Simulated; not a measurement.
# Run report: Cs₂GaHgF₆, single-point calculation

Cs₂GaHgF₆ (10 atoms in the cell), computed with DFT PBE, scalar-relativistic, plane waves, PAW, no spin polarisation.

The structure derives from a Materials Project entry.

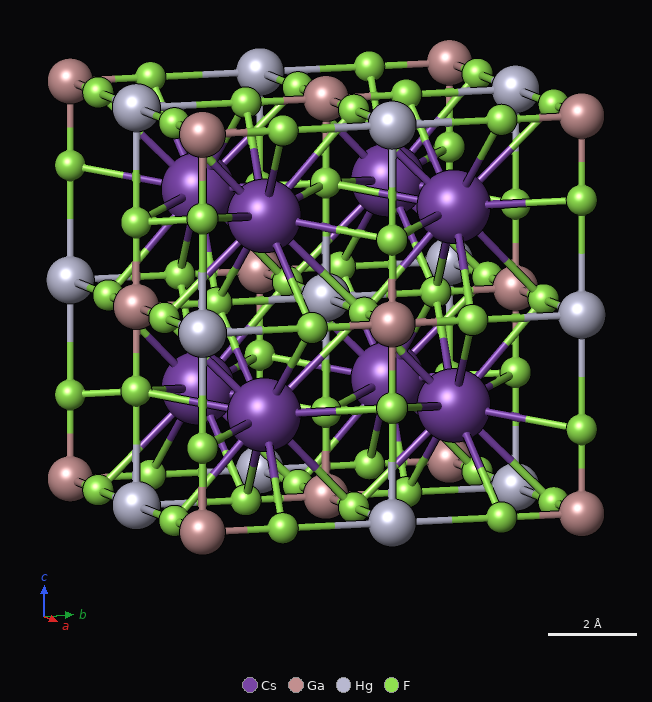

**Figure 1.** The input geometry (ball-and-stick view of the cell 4 times as large as that of the calculation, set on its symmetry axes, seen slightly off an axis). An atom can appear more than once, as a periodic image.

## Input
```yaml
crystal:
  lattice:
    - [0.0, 4.596984473, 4.596984473]
    - [4.596984473, 0.0, 4.596984473]
    - [4.596984473, 4.596984473, 0.0]
  atoms:
    - { symbol: Cs, position: [0.75, 0.75, 0.75] }
    - { symbol: Cs, position: [0.25, 0.25, 0.25] }
    - { symbol: Ga, position: [0.0, 0.0, 0.0] }
    - { symbol: Hg, position: [0.5, 0.5, 0.5] }
    - { symbol: F, position: [0.78829974, 0.21170026, 0.21170026] }
    - { symbol: F, position: [0.21170026, 0.21170026, 0.78829974] }
    - { symbol: F, position: [0.21170026, 0.78829974, 0.78829974] }
    - { symbol: F, position: [0.21170026, 0.78829974, 0.21170026] }
    - { symbol: F, position: [0.78829974, 0.21170026, 0.78829974] }
    - { symbol: F, position: [0.78829974, 0.78829974, 0.21170026] }
basis:
  ecutwfc: 420
  fft_grid_basis: typed
kpoints:
  mp_grid: { grid: [6, 6, 6] }
hamiltonian:
  xc: pbe
  pseudopotentials: { kind: paw }
scf:
  occupations: { method: gaussian, width: 0.05 }
  n_extra_bands: 10
output:
  forces: true
  stress: false
  eigenvalues: true
  bader: false
  write_density: false
  volumetric_format: npy
  band_densities:
    - { e_range: [-0.25, 0.25] }
    - { e_range: [-1.2, 0.0] }
    - { e_range: [0.0, 1.2] }
    - { e_range: [-1.12, 0.29] }
    - { e_range: [-5.9, -2.6] }
    - { e_range: [-7.29, -6.54] }
    - { e_range: [-13.62, -13.52] }
  dos:
    e_range: [-30, 8]
    de: 0.02
    method: { smearing: { sigma: 0.03, scheme: gaussian } }
    projected: { site_lists: { Cs: [Cs], F: [F], Ga: [Ga], Hg: [Hg] } }
checkpoint:
  read: start.run
  write: ck
  compress: false
  write_wavefunctions: false
  write_every: 100000
```

Hardware: 2 threads of Arm Neoverse N1, 98 GiB of memory available, shared host.

Command:
```bash
dft run input.yaml --threads 2 --pin off --max-ram 4096MiB --backend cpu --events-out ev --progress --plain --runs-dir out
```

## The program's output
```
scf.n_extra_bands = 10 over 47 filled bands (N_el = 93.0): the run solves 57 bands
Engine: dft, aarch64-unknown-linux-gnu
Pseudopotentials: kind: paw
Pseudopotential: Cs, paw, valence charge 9, recommended cutoff 420 eV (normal), Cs.paw
Pseudopotential: Ga, paw, valence charge 13, recommended cutoff 420 eV (normal), Ga.paw
Pseudopotential: Hg, paw, valence charge 20, recommended cutoff 420 eV (normal), Hg.paw
Pseudopotential: F, paw, valence charge 7, recommended cutoff 420 eV (normal), F.paw
Functional definition: PBE
  parameter kappa = 0.804
  parameter beta = 0.06672455060314922
  exchange = pbe_x(kappa = kappa, mu = beta*pi^2/3)
  correlation = pbe_c(beta = beta)
Crystal: 10 atoms, lattice volume = 194.289 Å³
Basis set: ecut = 420 eV, 3839 PW (Γ), exchange–correlation on 90×90×90 points (8 copies of the dense FFT grid, shifted against one another)
Bands: 57, of which v1, the nominal top of the filled ones, is band 47 counted from 1 (46 counted from 0)
Symmetry: 48 space group operations
Space group: Fm-3m (ITA 225), of the structure as read, at distance tolerance 5.8e-5 Å
k-points: 16 of 216
Non-local potential: Cs, projectors of the file, l = 0: 3, l = 1: 2, l = 2: 2, l = 3: 2
Non-local potential: Ga, projectors of the file, l = 0: 2, l = 1: 2, l = 2: 3, l = 3: 1
Non-local potential: Hg, projectors of the file, l = 0: 3, l = 1: 2, l = 2: 2, l = 3: 1
Non-local potential: F, projectors of the file, l = 0: 2, l = 1: 2, l = 2: 1
PAW form: soft (Blöchl's): semilocal exchange-correlation on the pseudo side does not see the compensation charge
PAW one-centre angular grid: Cs, 194 points (default); XC on 64 Gauss nodes
PAW one-centre angular grid: Ga, 590 points (default); XC on 64 Gauss nodes
PAW one-centre angular grid: Hg, 590 points (default); XC on 64 Gauss nodes
PAW one-centre angular grid: F, 110 points (default); XC on 64 Gauss nodes
Initial density: read from a saved state, or passed on in memory by an earlier SCF of this step, an earlier step, the calling program or the single point that the run made first
Stability of the state it starts from, as read at its close in the unpolarized treatment: not read negative (Ritz values of 1 − χ₀K, real part plus size of imaginary part, from 1.0 to 1.1, by its mixing steps under the symmetry group of the SCF that read it)
Initial wavefunctions: pseudopotential atomic-orbital guess
Functional: x = pbe(κ = 0.804, μ = 0.2195149727645171), c = pbe(β = 0.06672455060314922)
iter 1 solved again at ethr=2.74e-7 eV; its pass at ethr=3.10e-3 eV (dr2=2.55e-4 eV) is discarded
SCF iter   1: F=—  HF=-33795.194684 eV  |F-HF|=—  |Δ(HF+E_count)|=         —  Δρ=4.37e-6  dr2=1.86e-8  ethr=2.74e-7  ⟨swp⟩=3.0  Hψ=6182  notcnv=0
eigensolver tolerance schedule: the retry pair's looser diagonalisation over-reported the residual by 13685.05 of it (diagonalisation noise at an unbounded share of the residual, at the tolerance the schedule requests for it); recorded, not acted on — ethr = c·dr2/N_el stays at c = 1.0e-1
preconditioner: auto → LDOS  [metal: Δε(μ)=0.046 eV  Ē_g=15.225 eV  σ=0.050 eV  W_gap=0.46  n_scr=58 (ndim 8)  ℏωp=24.6 eV  f_vac=0.073  D(μ)=5.39/eV (n_scr^D=26)  β→1.0]
SCF iter   2: F=—  HF=-33795.194797 eV  |F-HF|=—  |Δ(HF+E_count)|=   1.13e-4  Δρ=2.49e-6  dr2=7.51e-9  ethr=2.00e-11  ⟨swp⟩=8.5  Hψ=4092  notcnv=0
SCF iter   3: F=-33795.194797 eV  HF=-33795.194797 eV  |F-HF|=1.24e-9  |Δ(HF+E_count)|=   1.56e-9  Δρ=1.07e-6  dr2=1.78e-9  ethr=8.07e-12  ⟨swp⟩=1.9  Hψ=2606  notcnv=0
SCF 1 converged in 3 iterations: F = -33795.194797 eV  dr2 = 1.78e-9
  greatest PAW one-centre occupation: 1.000 electrons in one spin orbital (limit 2), on the Hg atom at site 3 (counted from 0), in its partial waves of l = 0
SCF converged after 3 iterations
Free energy (F): -33795.194797 eV
Harris-Foulkes:  -33795.194797 eV  (|F-HF|=1.24e-9)
Internal energy: -33795.188057 eV  (E = F + TS)
E sigma→0 (E₀):  -33795.191427 eV
Entropy (-TS):   -0.006740 eV (-0.674 meV/atom)
Fermi energy:    5.276805 eV
--- Per-component energies (eV) ---
  E_band       = -855.050787
  E_kinetic    = 2241.155560
  E_local      = -10545.682580  (includes V_loc(G=0)·N_el)
  E_nonlocal   = 1010.670561
  E_hartree    = 4467.542278
  E_xc         = -1114.079552
  E_vxc        = -1183.319545  (∫ρ·V_xc dr)
  E_paw        = -23282.768901  (= ΣΔE_a)
  E_vpaw       = -1312.973047  (= ΣTr[D̂ρ^β])
  E_aug_tail   = 0.013392  (compensation charges beyond the density's cutoff)
  E_ewald      = -6572.038815
  E_smearing   = -0.006740  (= −TS)
  E_closure    = -0.000000  (closes the sum)
  Σ components = -33795.194797   (vs F -33795.194797, Δ=0.00e0)
--- Forces (eV/Å), atoms counted from 1 ---
  atom   1  Cs    -0.00000000    -0.00000000    -0.00000000
  atom   2  Cs     0.00000000     0.00000000     0.00000000
  atom   3  Ga    -0.00000000    -0.00000000     0.00000000
  atom   4  Hg     0.00000000     0.00000000    -0.00000000
  atom   5  F     -0.06330613    -0.00000000    -0.00000000
  atom   6  F      0.00000000    -0.00000000    -0.06330613
  atom   7  F      0.06330613     0.00000000     0.00000000
  atom   8  F      0.00000000    -0.06330613    -0.00000000
  atom   9  F     -0.00000000     0.06330613     0.00000000
  atom  10  F      0.00000000     0.00000000     0.06330613
  max |Σ_I F_I| component: 1.39e-17 eV/Å
--- Band table (eV; the first three rows and the last of 16) ---
  k-point 0: bands = ["-107.9894", "-56.4797", "-56.4797", "-56.4797", "-17.3330", "-16.8317", "-16.8317", "-16.8317", "-16.7584", "-16.7584", "-14.6074", "-14.6000", "-8.3172", "-8.3172", "-8.3172", "-8.2710", "-8.2710", "-1.9813", "-1.9329", "-1.9329", "-1.9329", "-1.5825", "-1.5825", "-1.5825", "-0.2389", "-0.2389", "0.0928", "0.0928", "0.0928", "0.4006", "0.4006", "0.4006", "1.9544", "1.9544", "1.9544", "2.1648", "2.1648", "2.1648", "2.3377", "2.3377", "2.3377", "2.5981", "2.5981", "2.6430", "2.6430", "2.6430", "4.1848", "10.2297", "10.2297", "10.2297", "10.7325", "11.1514", "11.1514", "12.4855", "13.7421", "13.7421", "13.7421"]
  k-point 1: bands = ["-107.9894", "-56.4797", "-56.4797", "-56.4797", "-17.3230", "-16.8401", "-16.8310", "-16.8310", "-16.7593", "-16.7593", "-14.6098", "-14.6042", "-8.3171", "-8.3171", "-8.3168", "-8.2710", "-8.2710", "-1.9243", "-1.8922", "-1.8922", "-1.8462", "-1.5826", "-1.5826", "-1.5408", "-0.3624", "-0.3624", "0.0663", "0.0850", "0.0850", "0.2596", "0.6001", "0.6001", "1.8341", "1.8828", "1.8828", "2.1780", "2.1795", "2.1817", "2.1817", "2.2835", "2.2835", "2.5372", "2.5372", "2.6276", "2.6276", "2.6289", "4.4782", "9.7537", "10.4066", "10.4066", "11.3407", "11.3407", "11.4373", "12.5479", "13.5079", "13.6220", "13.6220"]
  k-point 2: bands = ["-107.9894", "-56.4797", "-56.4797", "-56.4797", "-17.3016", "-16.8582", "-16.8296", "-16.8296", "-16.7612", "-16.7612", "-14.6152", "-14.6121", "-8.3168", "-8.3168", "-8.3160", "-8.2709", "-8.2709", "-1.7893", "-1.7893", "-1.7747", "-1.6499", "-1.6020", "-1.6020", "-1.4653", "-0.5273", "-0.5273", "-0.1097", "0.0634", "0.0684", "0.0684", "0.9723", "0.9723", "1.5542", "1.7719", "1.7719", "1.9939", "2.0366", "2.0366", "2.2023", "2.2023", "2.2068", "2.4767", "2.4767", "2.5974", "2.5997", "2.5997", "4.9746", "9.3808", "10.7951", "10.7951", "11.8773", "11.8773", "12.0683", "12.9253", "13.3282", "13.3282", "13.3424"]
  k-point 15: bands = ["-107.9894", "-56.4797", "-56.4797", "-56.4797", "-17.2800", "-16.8454", "-16.8405", "-16.8383", "-16.7749", "-16.7591", "-14.6219", "-14.6206", "-8.3163", "-8.3161", "-8.3158", "-8.2769", "-8.2709", "-1.8660", "-1.7521", "-1.6717", "-1.6254", "-1.5176", "-1.4018", "-1.3286", "-0.4873", "-0.0515", "-0.0059", "0.0352", "0.2438", "0.3058", "0.3527", "0.3552", "1.4635", "1.5158", "1.5804", "1.6437", "2.0295", "2.1175", "2.1424", "2.1738", "2.2113", "2.2257", "2.4708", "2.6010", "2.6065", "2.6132", "5.5189", "10.1917", "10.5442", "11.0208", "11.4090", "11.9855", "12.2444", "13.2951", "13.4955", "13.5510", "13.5651"]
--- Band densities, each state counted as filled ---
  window                                       electrons  max residual (eV)  cut levels
  e_range: [-0.25, 0.25]                        1.425926             1.0e-4           0
  e_range: [-1.2, 0]                            0.861111             9.5e-7           0
  e_range: [0, 1.2]                             1.138889             1.0e-4           0
  e_range: [-1.12, 0.29]                        2.000000             1.0e-4           0
  e_range: [-5.9, -2.6]                        44.000000             1.1e-6           0
  e_range: [-7.29, -6.54]                      14.000000             7.4e-7           0
  e_range: [-13.62, -13.52]                    10.000000             2.3e-6           0
```

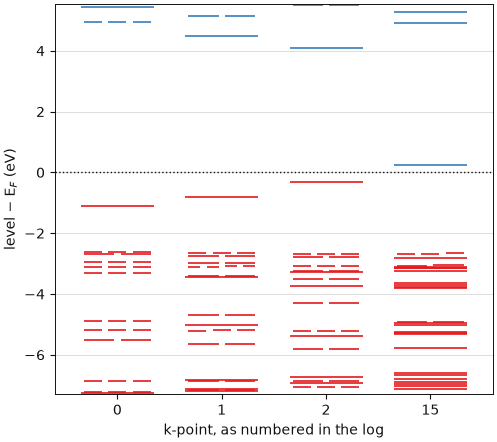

**Figure 2.** Kohn–Sham levels near the Fermi level (dotted) at the few k-points that the log prints; levels within 0.02 eV of each other stand side by side. The system is metallic on the full mesh.

## Summary

```json
{"quantity": "outcome", "value": "converged"}
{"quantity": "space group (tolerance 0.01 Å)", "value": "Fm-3m (225)"}
{"quantity": "electrons treated", "value": "93"}
{"quantity": "free energy", "value": "−33795.1948 eV"}
{"quantity": "Fermi energy", "value": "5.277 eV"}
{"quantity": "gap on the k-point mesh", "value": "none (metallic)"}
{"quantity": "largest force (length of the vector)", "value": "0.063 eV/Å"}
{"quantity": "wall time", "value": "11 s (CPU time 21 s)"}
{"quantity": "peak memory", "value": "0.57 GiB"}
```

Spin–orbit coupling is left out, which matters for Hg. The cell holds an odd number of electrons but the run has no spin polarisation, so a band is left half filled.
